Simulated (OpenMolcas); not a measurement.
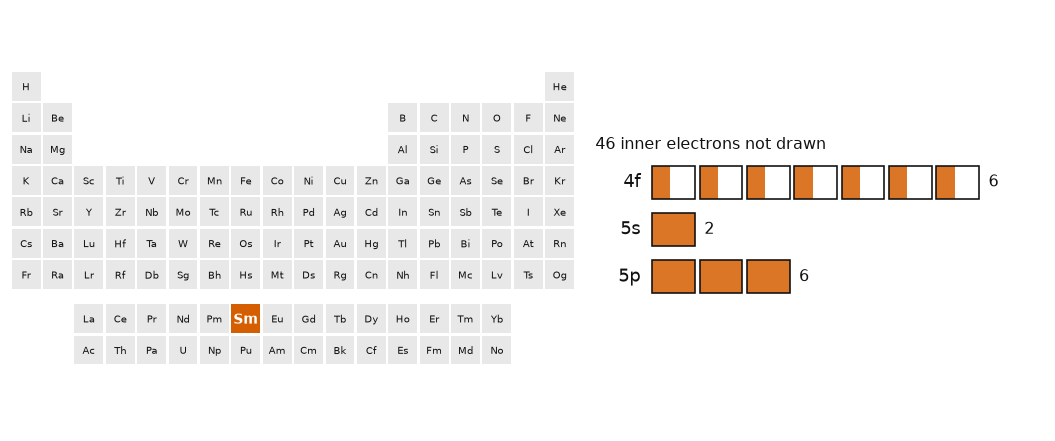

Left, the place of samarium in the periodic table; right, the outer shells of the leading configuration of the lowest level: a box for each of the 2l + 1 orbitals, shaded by the share of the shell that is filled, with the electron count at the right.

**Sm²⁺: multiconfigurational calculation (part 1 of 2)**

Sm²⁺, among 8 point charges of −1 e at 2.62 Å, cube (Oh), whose field is part of the energies. Computed at this level: state-averaged CASSCF, active space 6 electrons in the shell 4f, basis ANO-RCC-VDZP, DKH2 scalar Hamiltonian, spin-orbit coupling by RASSI with atomic mean-field integrals (OpenMolcas).

**The input**
```
&GATEWAY
Coord
1

Sm 0.0 0.0 0.0
Basis=ANO-RCC-VDZP
Group=XYZ
NoMove
AngMom=0.0 0.0 0.0
AMFI
XField
4 Angstrom 0
1.512658 1.512658 1.512658 -1.000000
1.512658 1.512658 -1.512658 -1.000000
1.512658 -1.512658 1.512658 -1.000000
1.512658 -1.512658 -1.512658 -1.000000
&SEWARD
&RASSCF
FileOrb=start.orb
Symmetry=1
Spin=7
nActEl=6 0 0
Inactive=15 12
Ras2=0 7
CIRoot=7 7 1
SDav=7
CIMx=300
Iter=120 100
PrWF=0.3
OrbListing=Nothing
MaxOrb=0
>>> COPY $Project.JobIph JOB001
&RASSCF
FileOrb=start.orb
Symmetry=1
Spin=5
nActEl=6 0 0
Inactive=15 12
Ras2=0 7
CIRoot=140 140 1
SDav=140
CIMx=300
Iter=120 100
PrWF=0.3
OrbListing=Nothing
MaxOrb=0
CIOnly
>>> COPY $Project.JobIph JOB002
&RASSCF
FileOrb=start.orb
Symmetry=1
Spin=3
nActEl=6 0 0
Inactive=15 12
Ras2=0 7
CIRoot=162 162 1
SDav=588
CIMx=300
Iter=120 100
PrWF=0.3
OrbListing=Nothing
MaxOrb=0
CIOnly
>>> COPY $Project.JobIph JOB003
&RASSCF
FileOrb=start.orb
Symmetry=1
Spin=1
nActEl=6 0 0
Inactive=15 12
Ras2=0 7
CIRoot=162 162 1
SDav=490
CIMx=300
Iter=120 100
PrWF=0.3
OrbListing=Nothing
MaxOrb=0
CIOnly
>>> COPY $Project.JobIph JOB004
&RASSI
NrOfJobIphs=3 7 86 75
1 2 3 4 5 6 7
1 2 3 4 5 6 7 8 9 10 11 12 13 14 15 16 17 18 19 20 21 22 23 24 25 26 27
28 29 30 31 32 33 34 35 36 37 38 39 40 41 42 43 44 45 46 47 48 49 50 51
52 53 54 55 56 57 58 59 60 61 62 63 64 65 66 67 68 69 70 71 72 73 74 75
76 77 78 79 80 81 82 83 84 85 86
1 2 3 4 5 6 7 8 9 10 11 12 13 14 15 16 17 18 19 20 21 22 23 24 25 26 27
28 29 30 31 32 33 34 35 36 37 38 39 40 41 42 43 44 45 46 47 48 49 50 51
52 53 54 55 56 57 58 59 60 61 62 63 64 65 66 67 68 69 70 71 72 73 74 75
IphNames
JOB001
JOB002
JOB003
EJob
SpinOrbit
DIPRint=1.0
SOCoupling=1000.0
Subsets=2
Property=9
'ANGMOM' 1 'ANGMOM' 2 'ANGMOM' 3 'MLTPL  1' 1 'MLTPL  1' 2 'MLTPL  1' 3
'AMFI' 1 'AMFI' 2 'AMFI' 3
SOProperty=3
'ANGMOM' 1 'ANGMOM' 2 'ANGMOM' 3
```

The file start.orb holds starting orbitals from an earlier step. A driver script formed the levels outside the program, from RASSI's spin-orbit matrix and the active-space energies, averaged over the components of each term or state.

**Output (extracts)**
```
--- SEWARD ---
Basis set label: SM.ANO-RCC...7S6P4D2F1G.

      Electronic valence basis set:
      ------------------
      Associated Effective Charge  62.000000 au
      Associated Actual Charge     62.000000 au
      Nuclear Model: Point charge

      Shell  nPrim  nBasis  Cartesian Spherical Contaminant
         s      25       7        X
         p      22       6        X
         d      15       4                 X
         f      11       2                 X
         g       4       1                 X
                  Relativistic Douglas-Kroll-Hess integrals:
                    - DKH order of Hamiltonian: 2
                    - DKH order of Properties : 0
                  Atomic mean-field integrals
--- RASSCF ---
Wave function specifications:
      -----------------------------

      Number of closed shell electrons          54
      Number of electrons in active shells       6
      Max number of holes in RAS1 space          0
      Max nr of electrons in RAS3 space          0
      Number of inactive orbitals               27
      Number of active orbitals                  7
      Number of secondary orbitals              34
      Spin quantum number                      3.0
      State symmetry                             1
Orbital specifications:
      -----------------------

      Symmetry species                           1   2
                                                ag  au
      Frozen orbitals                            0   0
      Inactive orbitals                         15  12
      Active orbitals                            0   7
      RAS1 orbitals                              0   0
      RAS2 orbitals                              0   7
      RAS3 orbitals                              0   0
      Secondary orbitals                        21  13
      Deleted orbitals                           0   0
      Number of basis functions                 36  32
      Number of CSFs                             7
      Number of root(s) required                 7
      Iter CI   SX   CI       RASSCF       Energy    max ROT     max BLB   max BLB  Level Ln srch  Step   QN
          iter iter root      energy       change     param      element    value   shift minimum  type update
 Nr of preliminary CI iterations:   1
      Total energies have been shifted. Add               -10000.00 au
        1   1    8    0  -421.10429216    0.00E+00  -2.51E-02   14  27 1  5.48E-02*  0.55   0.00    SX    NO
        2   1    8    0  -421.10883417   -4.54E-03* -1.59E-02    9  25 2  3.81E-02*  0.45   0.00    SX    NO
        3   1    8    0  -421.11033412   -1.50E-03* -1.11E-02   14  27 1  2.47E-02*  0.52   0.00    SX    NO
        4   1    7    0  -421.11107866   -7.45E-04*  7.31E-03   12  25 1 -1.72E-02*  0.48   0.00    SX    NO
        5   1    7    0  -421.11138887   -3.10E-04*  2.94E-03   14  27 1  1.16E-02*  0.51   0.59    LS   YES
        6   1    7    0  -421.11167200   -2.83E-04*  2.62E-04   10  20 2  7.97E-04*  0.50   1.02    QN   YES
        7   1    6    0  -421.11167371   -1.70E-06*  1.65E-04   10  20 2  3.84E-04*  0.50   1.63    LS   YES
        8   1    6    0  -421.11167401   -2.98E-07* -3.74E-05   10  20 2  1.25E-04*  0.50   1.00    QN   YES
        9   1    5    0  -421.11167405   -4.18E-08* -4.04E-06   15  16 1 -1.71E-05   0.50   1.07    QN   YES
       10   1    4    0  -421.11167405   -5.31E-10  -1.43E-06   15  16 1 -5.59E-06   0.50   1.18    QN   YES
      Convergence after 10 iterations
       11   1    4    0  -421.11167405   -3.09E-11  -1.43E-06   15  16 1 -6.37E-07   0.50   1.18    QN   YES
      Natural orbitals and occupation numbers for root  1
      sym 2:   1.000000   0.000000   1.000000   1.000000   1.000000   1.000000   1.000000
      Natural orbitals and occupation numbers for root  2
      sym 2:  -0.000000   1.000000   1.000000   1.000000   1.000000   1.000000   1.000000
      Natural orbitals and occupation numbers for root  3
      sym 2:   1.000000   1.000000   1.000000   1.000000   1.000000  -0.000000   1.000000
::    RASSCF root number  1 Total energy: -10421.11289077
::    RASSCF root number  2 Total energy: -10421.11170147
::    RASSCF root number  3 Total energy: -10421.11170147
::    RASSCF root number  4 Total energy: -10421.11170147
::    RASSCF root number  5 Total energy: -10421.11124105
::    RASSCF root number  6 Total energy: -10421.11124105
::    RASSCF root number  7 Total energy: -10421.11124105
--- RASSCF ---
Wave function specifications:
      -----------------------------

      Number of closed shell electrons          54
      Number of electrons in active shells       6
      Max number of holes in RAS1 space          0
      Max nr of electrons in RAS3 space          0
      Number of inactive orbitals               27
      Number of active orbitals                  7
      Number of secondary orbitals              34
      Spin quantum number                      2.0
      State symmetry                             1
Orbital specifications:
      -----------------------

      Symmetry species                           1   2
                                                ag  au
      Frozen orbitals                            0   0
      Inactive orbitals                         15  12
      Active orbitals                            0   7
      RAS1 orbitals                              0   0
      RAS2 orbitals                              0   7
      RAS3 orbitals                              0   0
      Secondary orbitals                        21  13
      Deleted orbitals                           0   0
      Number of basis functions                 36  32
      Number of CSFs                           140
      Number of root(s) required               140
      Iter CI   SX   CI       RASSCF       Energy    max ROT     max BLB   max BLB  Level Ln srch  Step   QN
          iter iter root      energy       change     param      element    value   shift minimum  type update
 Nr of preliminary CI iterations:   1
        1   1    0    0-10420.91146139    0.00E+00   0.00E+00   16  29 2 -1.79E-02*  0.00   0.00    SX    NO
      Natural orbitals and occupation numbers for root  1
      sym 2:   0.817630   0.798971   0.952057   0.951986   0.831069   0.821229   0.827057
      Natural orbitals and occupation numbers for root  2
      sym 2:   0.914489   0.798971   0.783177   0.910686   0.883683   0.783451   0.925543
      Natural orbitals and occupation numbers for root  3
      sym 2:   0.785602   0.773668   0.920181   0.821323   0.870422   0.928557   0.900247
::    RASSCF root number  1 Total energy: -10421.01318905
::    RASSCF root number  2 Total energy: -10421.01318905
::    RASSCF root number  3 Total energy: -10421.01290379
::    RASSCF root number  4 Total energy: -10421.01290379
::    RASSCF root number  5 Total energy: -10421.01290379
::    RASSCF root number  6 Total energy: -10420.99932754
::    RASSCF root number  7 Total energy: -10420.99931847
::    RASSCF root number  8 Total energy: -10420.99931847
::    RASSCF root number  9 Total energy: -10420.99931847
::    RASSCF root number 10 Total energy: -10420.99931378
::    RASSCF root number 11 Total energy: -10420.99931378
::    RASSCF root number 12 Total energy: -10420.99834465
::    RASSCF root number 13 Total energy: -10420.99834465
::    RASSCF root number 14 Total energy: -10420.99834465
::    RASSCF root number 15 Total energy: -10420.99821634
::    RASSCF root number 16 Total energy: -10420.99821634
::    RASSCF root number 17 Total energy: -10420.99821634
::    RASSCF root number 18 Total energy: -10420.99791710
::    RASSCF root number 19 Total energy: -10420.99791710
::    RASSCF root number 20 Total energy: -10420.99785830
::    RASSCF root number 21 Total energy: -10420.99785830
::    RASSCF root number 22 Total energy: -10420.99785830
::    RASSCF root number 23 Total energy: -10420.99376917
::    RASSCF root number 24 Total energy: -10420.99376917
::    RASSCF root number 25 Total energy: -10420.99376917
::    RASSCF root number 26 Total energy: -10420.99343733
::    RASSCF root number 27 Total energy: -10420.99343733
::    RASSCF root number 28 Total energy: -10420.99320391
::    RASSCF root number 29 Total energy: -10420.99320391
::    RASSCF root number 30 Total energy: -10420.99320391
--- RASSCF ---
Wave function specifications:
      -----------------------------

      Number of closed shell electrons          54
      Number of electrons in active shells       6
      Max number of holes in RAS1 space          0
      Max nr of electrons in RAS3 space          0
      Number of inactive orbitals               27
      Number of active orbitals                  7
      Number of secondary orbitals              34
      Spin quantum number                      1.0
      State symmetry                             1
Orbital specifications:
      -----------------------

      Symmetry species                           1   2
                                                ag  au
      Frozen orbitals                            0   0
      Inactive orbitals                         15  12
      Active orbitals                            0   7
      RAS1 orbitals                              0   0
      RAS2 orbitals                              0   7
      RAS3 orbitals                              0   0
      Secondary orbitals                        21  13
      Deleted orbitals                           0   0
      Number of basis functions                 36  32
      Number of CSFs                           588
      Number of root(s) required               162
      Iter CI   SX   CI       RASSCF       Energy    max ROT     max BLB   max BLB  Level Ln srch  Step   QN
          iter iter root      energy       change     param      element    value   shift minimum  type update
 Nr of preliminary CI iterations:   1
        1   1    0    0-10420.90516543    0.00E+00   0.00E+00   16  29 2 -1.92E-02*  0.00   0.00    SX    NO
      Natural orbitals and occupation numbers for root  1
      sym 2:   0.853040   0.814589   0.879615   0.855067   0.878234   0.876626   0.842830
      Natural orbitals and occupation numbers for root  2
      sym 2:   0.878576   0.814771   0.854592   0.841752   0.877111   0.879268   0.853930
      Natural orbitals and occupation numbers for root  3
      sym 2:   0.879601   0.814587   0.842841   0.854921   0.876652   0.878231   0.853167
::    RASSCF root number  1 Total energy: -10420.92956997
::    RASSCF root number  2 Total energy: -10420.92956997
::    RASSCF root number  3 Total energy: -10420.92956997
::    RASSCF root number  4 Total energy: -10420.92464887
::    RASSCF root number  5 Total energy: -10420.92464887
::    RASSCF root number  6 Total energy: -10420.92464887
::    RASSCF root number  7 Total energy: -10420.92459193
::    RASSCF root number  8 Total energy: -10420.92459193
::    RASSCF root number  9 Total energy: -10420.92456935
::    RASSCF root number 10 Total energy: -10420.92456935
::    RASSCF root number 11 Total energy: -10420.92456935
::    RASSCF root number 12 Total energy: -10420.92454959
::    RASSCF root number 13 Total energy: -10420.92451275
::    RASSCF root number 14 Total energy: -10420.92451275
::    RASSCF root number 15 Total energy: -10420.92451275
::    RASSCF root number 16 Total energy: -10420.92426324
::    RASSCF root number 17 Total energy: -10420.92426324
::    RASSCF root number 18 Total energy: -10420.92426324
::    RASSCF root number 19 Total energy: -10420.92425246
::    RASSCF root number 20 Total energy: -10420.92425246
::    RASSCF root number 21 Total energy: -10420.92400445
::    RASSCF root number 22 Total energy: -10420.92400445
::    RASSCF root number 23 Total energy: -10420.92400445
::    RASSCF root number 24 Total energy: -10420.92399910
::    RASSCF root number 25 Total energy: -10420.92399910
::    RASSCF root number 26 Total energy: -10420.92399910
::    RASSCF root number 27 Total energy: -10420.92087801
::    RASSCF root number 28 Total energy: -10420.92087801
::    RASSCF root number 29 Total energy: -10420.92087801
::    RASSCF root number 30 Total energy: -10420.92082326
--- RASSCF ---
Wave function specifications:
      -----------------------------

      Number of closed shell electrons          54
      Number of electrons in active shells       6
      Max number of holes in RAS1 space          0
      Max nr of electrons in RAS3 space          0
      Number of inactive orbitals               27
      Number of active orbitals                  7
      Number of secondary orbitals              34
      Spin quantum number                      0.0
      State symmetry                             1
Orbital specifications:
      -----------------------

      Symmetry species                           1   2
                                                ag  au
      Frozen orbitals                            0   0
      Inactive orbitals                         15  12
      Active orbitals                            0   7
      RAS1 orbitals                              0   0
      RAS2 orbitals                              0   7
      RAS3 orbitals                              0   0
      Secondary orbitals                        21  13
      Deleted orbitals                           0   0
      Number of basis functions                 36  32
      Number of CSFs                           490
      Number of root(s) required               162
      Iter CI   SX   CI       RASSCF       Energy    max ROT     max BLB   max BLB  Level Ln srch  Step   QN
          iter iter root      energy       change     param      element    value   shift minimum  type update
 Nr of preliminary CI iterations:   1
        1   1    0    0-10420.85801168    0.00E+00   0.00E+00   16  29 2 -2.35E-02*  0.00   0.00    SX    NO
      Natural orbitals and occupation numbers for root  1
      sym 2:   0.877813   0.817925   0.849545   0.849545   0.877813   0.877813   0.849545
      Natural orbitals and occupation numbers for root  2
      sym 2:   0.983226   0.419800   0.876840   0.876840   0.983226   0.983226   0.876840
      Natural orbitals and occupation numbers for root  3
      sym 2:   1.026936   0.302703   0.764219   0.975429   0.992487   1.012924   0.925302
::    RASSCF root number  1 Total energy: -10420.89183201
::    RASSCF root number  2 Total energy: -10420.88822529
::    RASSCF root number  3 Total energy: -10420.88821873
::    RASSCF root number  4 Total energy: -10420.88821873
::    RASSCF root number  5 Total energy: -10420.88821873
::    RASSCF root number  6 Total energy: -10420.88821287
::    RASSCF root number  7 Total energy: -10420.88821287
::    RASSCF root number  8 Total energy: -10420.88821287
::    RASSCF root number  9 Total energy: -10420.88820778
::    RASSCF root number 10 Total energy: -10420.88761672
::    RASSCF root number 11 Total energy: -10420.88761672
::    RASSCF root number 12 Total energy: -10420.88761672
::    RASSCF root number 13 Total energy: -10420.88759068
::    RASSCF root number 14 Total energy: -10420.88759068
::    RASSCF root number 15 Total energy: -10420.88752226
::    RASSCF root number 16 Total energy: -10420.88752226
::    RASSCF root number 17 Total energy: -10420.88752226
::    RASSCF root number 18 Total energy: -10420.88738267
::    RASSCF root number 19 Total energy: -10420.88738267
::    RASSCF root number 20 Total energy: -10420.88738267
::    RASSCF root number 21 Total energy: -10420.88725740
::    RASSCF root number 22 Total energy: -10420.88725740
::    RASSCF root number 23 Total energy: -10420.88724210
::    RASSCF root number 24 Total energy: -10420.88724210
::    RASSCF root number 25 Total energy: -10420.88724210
::    RASSCF root number 26 Total energy: -10420.88722037
::    RASSCF root number 27 Total energy: -10420.88270602
::    RASSCF root number 28 Total energy: -10420.88270602
::    RASSCF root number 29 Total energy: -10420.88270602
::    RASSCF root number 30 Total energy: -10420.88268650
```

(Continued in part 2.) Outcome of the run: converged.

The OpenMolcas run behind this took 96 s (wall time) on one thread (processor not recorded).
